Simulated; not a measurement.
# LiBeH4NF4: geometry relaxation (part 1 of 3)

System: LiBeH4NF4 (44 atoms in the cell).
Method: DFT, PBE, plane-wave PAW, default files, scalar-relativistic, no spin polarisation.

The structure derives from an entry of the Crystallography Open Database. It belongs to a series of runs on one base structure; here: ions relaxed at fixed cell.

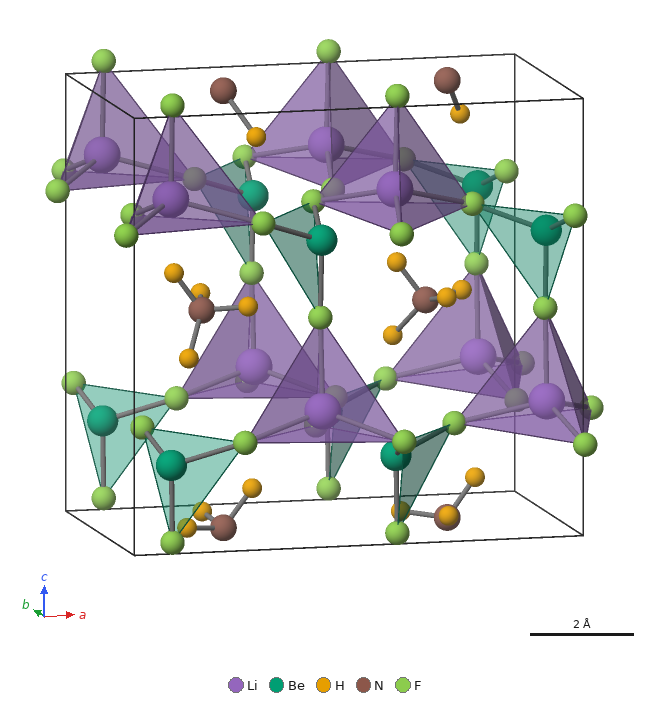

*The starting structure (polyhedral view of the cell of the calculation, seen slightly off an axis; polyhedra are completed across the faces of the cell).*

Input file
```yaml
crystal:
  lattice:
    - [9.022, 0.0, 0.0]
    - [0.0, 5.288, 0.0]
    - [0.0, 0.0, 8.623]
  atoms:
    - { symbol: Li, position: [0.4192, 0.9971, 0.3115] }
    - { symbol: Li, position: [0.5808, 0.0029, 0.8115] }
    - { symbol: Li, position: [0.0808, 0.9971, 0.8115] }
    - { symbol: Li, position: [0.9192, 0.0029, 0.3115] }
    - { symbol: Be, position: [0.0825, 0.0, 0.2024] }
    - { symbol: Be, position: [0.9175, 0.0, 0.7024] }
    - { symbol: Be, position: [0.4175, 0.0, 0.7024] }
    - { symbol: Be, position: [0.5825, 0.0, 0.2024] }
    - { symbol: H, position: [0.318, 0.422, 0.512] }
    - { symbol: H, position: [0.682, 0.578, 0.012] }
    - { symbol: H, position: [0.182, 0.422, 0.012] }
    - { symbol: H, position: [0.818, 0.578, 0.512] }
    - { symbol: H, position: [0.248, 0.66, 0.522] }
    - { symbol: H, position: [0.752, 0.34, 0.022] }
    - { symbol: H, position: [0.252, 0.66, 0.022] }
    - { symbol: H, position: [0.748, 0.34, 0.522] }
    - { symbol: H, position: [0.175, 0.35, 0.407] }
    - { symbol: H, position: [0.825, 0.65, 0.907] }
    - { symbol: H, position: [0.325, 0.35, 0.907] }
    - { symbol: H, position: [0.675, 0.65, 0.407] }
    - { symbol: H, position: [0.163, 0.488, 0.589] }
    - { symbol: H, position: [0.837, 0.512, 0.089] }
    - { symbol: H, position: [0.337, 0.488, 0.089] }
    - { symbol: H, position: [0.663, 0.512, 0.589] }
    - { symbol: "N", position: [0.2259, 0.4952, 0.5004] }
    - { symbol: "N", position: [0.7741, 0.5048, 0.0004] }
    - { symbol: "N", position: [0.2741, 0.4952, 0.0004] }
    - { symbol: "N", position: [0.7259, 0.5048, 0.5004] }
    - { symbol: F, position: [0.4543, 0.326, 0.2436] }
    - { symbol: F, position: [0.5457, 0.674, 0.7436] }
    - { symbol: F, position: [0.0457, 0.326, 0.7436] }
    - { symbol: F, position: [0.9543, 0.674, 0.2436] }
    - { symbol: F, position: [0.0596, 0.2722, 0.2624] }
    - { symbol: F, position: [0.9404, 0.7278, 0.7624] }
    - { symbol: F, position: [0.4404, 0.2722, 0.7624] }
    - { symbol: F, position: [0.5596, 0.7278, 0.2624] }
    - { symbol: F, position: [0.23, 0.8893, 0.2585] }
    - { symbol: F, position: [0.77, 0.1107, 0.7585] }
    - { symbol: F, position: [0.27, 0.8893, 0.7585] }
    - { symbol: F, position: [0.73, 0.1107, 0.2585] }
    - { symbol: F, position: [0.0853, 0.0032, 0.0252] }
    - { symbol: F, position: [0.9147, 0.9968, 0.5252] }
    - { symbol: F, position: [0.4147, 0.0032, 0.5252] }
    - { symbol: F, position: [0.5853, 0.9968, 0.0252] }
kpoints:
  mp_grid: { grid: [3, 5, 3] }
scf:
  occupations: { method: fermi_dirac, width: 0.02 }
hamiltonian:
  xc: pbe
  pseudopotentials: { kind: paw }
output:
  forces: true
  stress: true
  populations: true
  efg:
    quadrupole_moments_barn: { Li: -0.0401, Be: 0.05288, H: 0.00285783, "N": 0.02044 }
    contact_densities: true
relax:
  f_tol: 0.02
  max_steps: 60
```

Hardware: 1 thread of Arm Neoverse V2, 128 GiB of memory available, shared host.

Launch command:
```bash
dft run input.yaml --threads 1 --pin off --max-ram 3072MiB --backend cpu --events-out ev --progress --plain --runs-dir out
```

Output
```
Warning: output.stress: scf.convergence.dr2_threshold = 1e-7 eV (the SCF's general default) is looser than the 4.4e-9 eV advised for a printed stress (1e-10 eV for each atom of the cell: 44). What an SCF threshold leaves in a stress goes as its square root, and in the free energy as the threshold itself, and one threshold admits the most on a small cell: of the crystals measured, under no hybrid functional and no lock of the moments, on runs that ended without the residual-converged pass, on stresses that held no estimate of that error, the worst erred by over 100 MPa in a component at 1e-7 eV an atom and by under 5 at 1e-10. Every solve of this run answers to scf.convergence.dr2_threshold, and the tensor of one is reported: a single SCF on the reported geometry and on this run's grids (its basis.xc_grid and basis.ecutrho_ratio typed), with scf.convergence.dr2_threshold at 4.4e-9 eV or tighter, prints it and tightens no other solve. Else set scf.convergence.dr2_threshold to 4.4e-9 eV or tighter. The threshold is an SCF's pass mark: one that does not reach it within its budget of iterations ends unconverged, or closes short of it on a stop that the run arms, and scf.convergence.dr2_threshold's page says what that costs each kind of run
Engine: dft, aarch64-unknown-linux-gnu
Pseudopotentials: kind: paw
Pseudopotential: Li, paw, valence charge 3, recommended cutoff 420 eV (normal), Li.paw
Pseudopotential: Be, paw, valence charge 2, recommended cutoff 420 eV (normal), Be.paw
Pseudopotential: H, paw, valence charge 1, recommended cutoff 420 eV (normal), H.paw
Pseudopotential: N, paw, valence charge 5, recommended cutoff 420 eV (normal), N.paw
Pseudopotential: F, paw, valence charge 7, recommended cutoff 420 eV (normal), F.paw
Functional definition: PBE
  parameter kappa = 0.804
  parameter beta = 0.06672455060314922
  exchange = pbe_x(kappa = kappa, mu = beta*pi^2/3)
  correlation = pbe_c(beta = beta)
Crystal: 44 atoms, lattice volume = 411.389 Å³
Basis set: ecut = 420 eV, 8071 PW (Γ), exchange–correlation on 128×72×120 points (8 copies of the dense FFT grid, shifted against one another)
Bands: 128, of which v1, the nominal top of the filled ones, is band 84 counted from 1 (83 counted from 0)
Symmetry: 4 space group operations
Space group: Pca21 (ITA 29), of the structure as read, at distance tolerance 7.4e-5 Å
k-points: 12 of 45 (time reversal used)
Non-local potential: Li, projectors of the file, l = 0: 3, l = 1: 2, l = 2: 1
Non-local potential: Be, projectors of the file, l = 0: 2, l = 1: 2, l = 2: 1
Non-local potential: H, projectors of the file, l = 0: 2, l = 1: 1
Non-local potential: N, projectors of the file, l = 0: 2, l = 1: 2, l = 2: 1
Non-local potential: F, projectors of the file, l = 0: 2, l = 1: 2, l = 2: 1
PAW form: soft (Blöchl's): semilocal exchange-correlation on the pseudo side does not see the compensation charge
PAW one-centre angular grid: Li, 110 points (default); XC on 64 Gauss nodes
PAW one-centre angular grid: Be, 110 points (default); XC on 64 Gauss nodes
PAW one-centre angular grid: H, 110 points (default); XC on 64 Gauss nodes
PAW one-centre angular grid: N, 110 points (default); XC on 64 Gauss nodes
PAW one-centre angular grid: F, 110 points (default); XC on 64 Gauss nodes
Initial density: superposition of atomic densities (neutral atoms: chi_scale 0, normalization atom), corrected by the library's trained network
Initial wavefunctions: pseudopotential atomic-orbital guess
Functional: x = pbe(κ = 0.804, μ = 0.2195149727645171), c = pbe(β = 0.06672455060314922)
SCF iter   1: F=—  HF=-15934.712445 eV  |F-HF|=—  |Δ(HF+E_count)|=         —  Δρ=4.16e-3  dr2=5.86e-2  ethr=1.77e-3  ⟨swp⟩=6.1  Hψ=7076  notcnv=0  defer=177
preconditioner: auto → Resta (q_TF=auto, 2.350 Å⁻¹)  ε∞=2.6  [insulator: Δε(μ)=5.494 eV  Ē_g=18.363 eV  σ=0.020 eV  W_gap=1.00  n_scr=86 (ndim 8)  ℏωp=23.2 eV  f_vac=0.165  D(μ)=0.00/eV (n_scr^D=0)  ε∞_Penn≈2.6]
SCF iter   2: F=—  HF=-15934.697894 eV  |F-HF|=—  |Δ(HF+E_count)|=   1.46e-2  Δρ=2.81e-3  dr2=1.65e-2  ethr=3.49e-5  ⟨swp⟩=2.0  Hψ=2458  notcnv=0  defer=469
SCF iter   3: F=—  HF=-15934.695366 eV  |F-HF|=—  |Δ(HF+E_count)|=   2.53e-3  Δρ=1.24e-3  dr2=3.92e-3  ethr=9.82e-6  ⟨swp⟩=2.0  Hψ=1942  notcnv=0  defer=469
SCF iter   4: F=—  HF=-15934.695693 eV  |F-HF|=—  |Δ(HF+E_count)|=   3.27e-4  Δρ=2.67e-4  dr2=3.45e-4  ethr=2.33e-6  ⟨swp⟩=2.0  Hψ=1939  notcnv=0  defer=469
SCF iter   5: F=—  HF=-15934.695797 eV  |F-HF|=—  |Δ(HF+E_count)|=   1.04e-4  Δρ=1.35e-4  dr2=6.12e-5  ethr=2.05e-7  ⟨swp⟩=2.0  Hψ=1707  notcnv=0  defer=469
SCF iter   6: F=—  HF=-15934.695809 eV  |F-HF|=—  |Δ(HF+E_count)|=   1.25e-5  Δρ=9.73e-5  dr2=2.32e-5  ethr=3.64e-8  ⟨swp⟩=2.0  Hψ=2027  notcnv=0  defer=469
SCF iter   7: F=-15934.695805 eV  HF=-15934.695805 eV  |F-HF|=2.06e-7  |Δ(HF+E_count)|=   4.88e-6  Δρ=1.44e-5  dr2=5.91e-7  ethr=5.95e-9  ⟨swp⟩=4.0  Hψ=4148  notcnv=0
SCF 1 converged in 7 iterations: F = -15934.695805 eV  dr2 = 5.91e-7
  greatest PAW one-centre occupation: 1.000 electrons in one spin orbital (limit 2), on the Li atom at site 2 (counted from 0), in its partial waves of l = 0
relax step   1: F+E_penalty+E_count = -15934.69580472 eV  Δ(F+E_penalty+E_count) = +0.000e0 eV  max|allowed force component| = 7.488e0 eV/Å  Δτ_max = 0.0000 Å  (7 SCF iters, dr2 threshold 1.00e-5 eV, accepted)
Initial density: handed on by an earlier stage of this run
Initial wavefunctions: those handed on with the density
iter 1 solved again at ethr=1.29e-3 eV; its pass at ethr=3.10e-3 eV (dr2=2.16e0 eV) is discarded
SCF iter   1: F=—  HF=-15946.929587 eV  |F-HF|=—  |Δ(HF+E_count)|=         —  Δρ=3.39e-2  dr2=2.25e0  ethr=1.29e-3  ⟨swp⟩=1.0  Hψ=6442  notcnv=0  defer=418
preconditioner: auto → Resta (q_TF=auto, 2.350 Å⁻¹)  ε∞=2.6  [insulator: Δε(μ)=6.192 eV  Ē_g=18.581 eV  σ=0.020 eV  W_gap=1.00  n_scr=86 (ndim 8)  ℏωp=23.2 eV  f_vac=0.170  D(μ)=0.00/eV (n_scr^D=0)  ε∞_Penn≈2.6]
SCF iter   2: F=—  HF=-15946.474126 eV  |F-HF|=—  |Δ(HF+E_count)|=   4.55e-1  Δρ=1.42e-2  dr2=2.78e-1  ethr=1.29e-3  ⟨swp⟩=2.0  Hψ=1892  notcnv=0  defer=418
SCF iter   3: F=—  HF=-15946.473143 eV  |F-HF|=—  |Δ(HF+E_count)|=   9.83e-4  Δρ=4.73e-3  dr2=3.26e-2  ethr=1.65e-4  ⟨swp⟩=2.0  Hψ=2554  notcnv=0  defer=470
SCF iter   4: F=—  HF=-15946.480494 eV  |F-HF|=—  |Δ(HF+E_count)|=   7.35e-3  Δρ=9.93e-4  dr2=3.06e-3  ethr=1.94e-5  ⟨swp⟩=2.0  Hψ=1892  notcnv=0  defer=470
SCF iter   5: F=—  HF=-15946.481128 eV  |F-HF|=—  |Δ(HF+E_count)|=   6.35e-4  Δρ=5.18e-4  dr2=7.98e-4  ethr=1.82e-6  ⟨swp⟩=2.0  Hψ=2076  notcnv=0  defer=470
SCF iter   6: F=—  HF=-15946.481113 eV  |F-HF|=—  |Δ(HF+E_count)|=   1.57e-5  Δρ=1.24e-4  dr2=3.57e-5  ethr=5.95e-8  ⟨swp⟩=3.0  Hψ=5202  notcnv=0
SCF iter   7: F=-15946.481129 eV  HF=-15946.481143 eV  |F-HF|=1.37e-5  |Δ(HF+E_count)|=   3.02e-5  Δρ=8.93e-5  dr2=1.97e-5  ethr=2.12e-8  ⟨swp⟩=4.0  Hψ=4128  notcnv=0
SCF 2 converged in 7 iterations: F = -15946.481129 eV  dr2 = 1.97e-5
[... from here on the iterations of each SCF are left out, up to the last one ...]
relax step   2: F+E_penalty+E_count = -15946.48112931 eV  Δ(F+E_penalty+E_count) = -1.179e1 eV  max|allowed force component| = 2.144e0 eV/Å  Δτ_max = 0.1949 Å  (7 SCF iters, dr2 threshold 1.00e-4 eV, accepted)
[... from here on the SCF iterations and repeated set-up lines of each step are left out, up to the last step ...]
SCF 3 converged in 6 iterations: F = -15951.367873 eV  dr2 = 2.27e-5
relax step   3: F+E_penalty+E_count = -15951.36787316 eV  Δ(F+E_penalty+E_count) = -4.887e0 eV  max|allowed force component| = 9.428e-1 eV/Å  Δτ_max = 0.1921 Å  (6 SCF iters, dr2 threshold 1.00e-4 eV, accepted)
SCF 4 converged in 6 iterations: F = -15952.687478 eV  dr2 = 2.54e-5
relax step   4: F+E_penalty+E_count = -15952.68747835 eV  Δ(F+E_penalty+E_count) = -1.320e0 eV  max|allowed force component| = 7.784e-1 eV/Å  Δτ_max = 0.1914 Å  (6 SCF iters, dr2 threshold 7.29e-5 eV, accepted)
SCF 5 converged in 6 iterations: F = -15953.295968 eV  dr2 = 2.42e-5
relax step   5: F+E_penalty+E_count = -15953.29596827 eV  Δ(F+E_penalty+E_count) = -6.085e-1 eV  max|allowed force component| = 5.958e-1 eV/Å  Δτ_max = 0.2000 Å  (6 SCF iters, dr2 threshold 1.00e-4 eV, accepted)
SCF 6 converged in 6 iterations: F = -15953.569708 eV  dr2 = 1.53e-5
relax step   6: F+E_penalty+E_count = -15953.56970768 eV  Δ(F+E_penalty+E_count) = -2.737e-1 eV  max|allowed force component| = 2.345e-1 eV/Å  Δτ_max = 0.2000 Å  (6 SCF iters, dr2 threshold 1.00e-4 eV, accepted)
SCF 7 converged in 7 iterations: F = -15953.714492 eV  dr2 = 7.52e-7
relax step   7: F+E_penalty+E_count = -15953.71449179 eV  Δ(F+E_penalty+E_count) = -1.448e-1 eV  max|allowed force component| = 1.836e-1 eV/Å  Δτ_max = 0.1993 Å  (7 SCF iters, dr2 threshold 8.53e-6 eV, accepted)
SCF 8 converged in 7 iterations: F = -15953.778857 eV  dr2 = 9.53e-7
relax step   8: F+E_penalty+E_count = -15953.77885671 eV  Δ(F+E_penalty+E_count) = -6.436e-2 eV  max|allowed force component| = 1.829e-1 eV/Å  Δτ_max = 0.1909 Å  (7 SCF iters, dr2 threshold 5.22e-6 eV, accepted)
SCF 9 converged in 6 iterations: F = -15953.860860 eV  dr2 = 8.13e-6
relax step   9: F+E_penalty+E_count = -15953.86085972 eV  Δ(F+E_penalty+E_count) = -8.200e-2 eV  max|allowed force component| = 1.452e-1 eV/Å  Δτ_max = 0.2000 Å  (6 SCF iters, dr2 threshold 2.05e-5 eV, accepted)
SCF 10 converged in 6 iterations: F = -15953.895292 eV  dr2 = 5.67e-6
relax step  10: F+E_penalty+E_count = -15953.89529201 eV  Δ(F+E_penalty+E_count) = -3.443e-2 eV  max|allowed force component| = 4.992e-2 eV/Å  Δτ_max = 0.1072 Å  (6 SCF iters, dr2 threshold 1.33e-5 eV, accepted)
SCF 11 converged in 7 iterations: F = -15953.901959 eV  dr2 = 9.12e-8
relax step  11: F+E_penalty+E_count = -15953.90195938 eV  Δ(F+E_penalty+E_count) = -6.667e-3 eV  max|allowed force component| = 1.610e-2 eV/Å  Δτ_max = 0.0413 Å  (7 SCF iters, accepted)
SCF 12 converged in 8 iterations: F = -15953.903394 eV  dr2 = 2.24e-8
relax step  12: F+E_penalty+E_count = -15953.90339386 eV  Δ(F+E_penalty+E_count) = -1.434e-3 eV  max|allowed force component| = 2.718e-2 eV/Å  Δτ_max = 0.0482 Å  (8 SCF iters, accepted)
SCF 13 converged in 7 iterations: F = -15953.904128 eV  dr2 = 1.58e-8
relax step  13: F+E_penalty+E_count = -15953.90412755 eV  Δ(F+E_penalty+E_count) = -7.337e-4 eV  max|allowed force component| = 2.773e-2 eV/Å  Δτ_max = 0.0173 Å  (7 SCF iters, accepted)
SCF 14 converged in 5 iterations: F = -15953.904726 eV  dr2 = 1.27e-7
relax step  14: F+E_penalty+E_count = -15953.90472618 eV  Δ(F+E_penalty+E_count) = -5.986e-4 eV  max|allowed force component| = 1.115e-2 eV/Å  Δτ_max = 0.0126 Å  (5 SCF iters, dr2 threshold 7.69e-7 eV, accepted)
SCF 15 converged in 2 iterations: F = -15953.904726 eV  dr2 = 6.58e-8
relax step  15: F+E_penalty+E_count = -15953.90472620 eV  Δ(F+E_penalty+E_count) = -2.265e-8 eV  max|allowed force component| = 1.114e-2 eV/Å  Δτ_max = 0.0000 Å  (2 SCF iters, accepted)
SCF 16 converged in 7 iterations: F = -15953.905575 eV  dr2 = 3.50e-8
relax step  16: F+E_penalty+E_count = -15953.90557517 eV  Δ(F+E_penalty+E_count) = -8.490e-4 eV  max|allowed force component| = 1.617e-2 eV/Å  Δτ_max = 0.0393 Å  (7 SCF iters, accepted)
SCF 17 converged in 9 iterations: F = -15953.870653 eV  dr2 = 1.22e-8
relax step  17: F+E_penalty+E_count = -15953.87065341 eV  Δ(F+E_penalty+E_count) = +3.492e-2 eV  max|allowed force component| = 5.130e-1 eV/Å  Δτ_max = 0.1995 Å  (9 SCF iters, rejected (line search))
SCF iter   1: F=—  HF=-15953.882350 eV  |F-HF|=—  |Δ(HF+E_count)|=         —  Δρ=1.59e-2  dr2=3.29e-1  ethr=1.98e-3  ⟨swp⟩=3.0  Hψ=3557  notcnv=0  defer=380
preconditioner: auto → Resta (q_TF=auto, 2.350 Å⁻¹)  ε∞=2.5  [insulator: Δε(μ)=6.928 eV  Ē_g=19.040 eV  σ=0.020 eV  W_gap=1.00  n_scr=86 (ndim 8)  ℏωp=23.2 eV  f_vac=0.195  D(μ)=0.00/eV (n_scr^D=0)  ε∞_Penn≈2.5]
SCF iter   2: F=—  HF=-15953.893855 eV  |F-HF|=—  |Δ(HF+E_count)|=   1.15e-2  Δρ=8.45e-3  dr2=9.24e-2  ethr=1.96e-4  ⟨swp⟩=2.0  Hψ=1833  notcnv=0  defer=471
SCF iter   3: F=—  HF=-15953.907977 eV  |F-HF|=—  |Δ(HF+E_count)|=   1.41e-2  Δρ=1.60e-3  dr2=7.06e-3  ethr=5.50e-5  ⟨swp⟩=2.0  Hψ=1842  notcnv=0  defer=471
SCF iter   4: F=—  HF=-15953.906157 eV  |F-HF|=—  |Δ(HF+E_count)|=   1.82e-3  Δρ=3.45e-4  dr2=3.31e-4  ethr=4.20e-6  ⟨swp⟩=2.0  Hψ=1890  notcnv=0  defer=471
SCF iter   5: F=—  HF=-15953.906266 eV  |F-HF|=—  |Δ(HF+E_count)|=   1.09e-4  Δρ=2.73e-4  dr2=1.93e-4  ethr=1.97e-7  ⟨swp⟩=2.7  Hψ=2488  notcnv=0  defer=471
SCF iter   6: F=—  HF=-15953.906217 eV  |F-HF|=—  |Δ(HF+E_count)|=   4.89e-5  Δρ=5.09e-5  dr2=1.05e-5  ethr=1.15e-7  ⟨swp⟩=2.0  Hψ=1881  notcnv=0  defer=471
SCF iter   7: F=—  HF=-15953.906229 eV  |F-HF|=—  |Δ(HF+E_count)|=   1.21e-5  Δρ=2.67e-5  dr2=1.95e-6  ethr=6.25e-9  ⟨swp⟩=2.0  Hψ=2111  notcnv=0  defer=471
SCF iter   8: F=—  HF=-15953.906229 eV  |F-HF|=—  |Δ(HF+E_count)|=   3.66e-8  Δρ=1.30e-5  dr2=3.95e-7  ethr=1.16e-9  ⟨swp⟩=2.0  Hψ=1833  notcnv=0  defer=471
SCF iter   9: F=-15953.906229 eV  HF=-15953.906229 eV  |F-HF|=9.19e-9  |Δ(HF+E_count)|=   9.26e-8  Δρ=1.80e-6  dr2=1.11e-8  ethr=5.95e-11  ⟨swp⟩=4.0  Hψ=4268  notcnv=0
SCF 18 converged in 9 iterations: F = -15953.906229 eV  dr2 = 1.11e-8
relax step  18: F+E_penalty+E_count = -15953.90622915 eV  Δ(F+E_penalty+E_count) = -6.540e-4 eV  max|allowed force component| = 1.048e-2 eV/Å  Δτ_max = 0.0204 Å  (9 SCF iters, accepted)
```

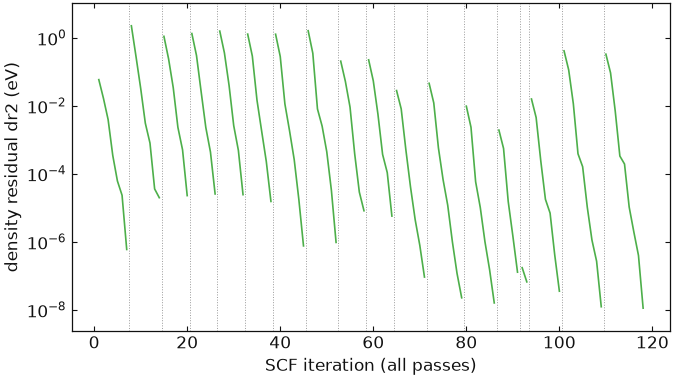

*Convergence of the self-consistent field: density residual dr2 against the SCF iteration. The dotted lines part the SCF passes of the relaxation: geometry steps, rejected trials and re-solves on a re-selected basis.*

The 18 passes take 2 to 9 iterations each, 118 in all.

The run behind this (44 atoms in its input) took 17 min of wall time on one thread of Arm Neoverse V2. The machine was shared, so the time is rough. The program was a development build.
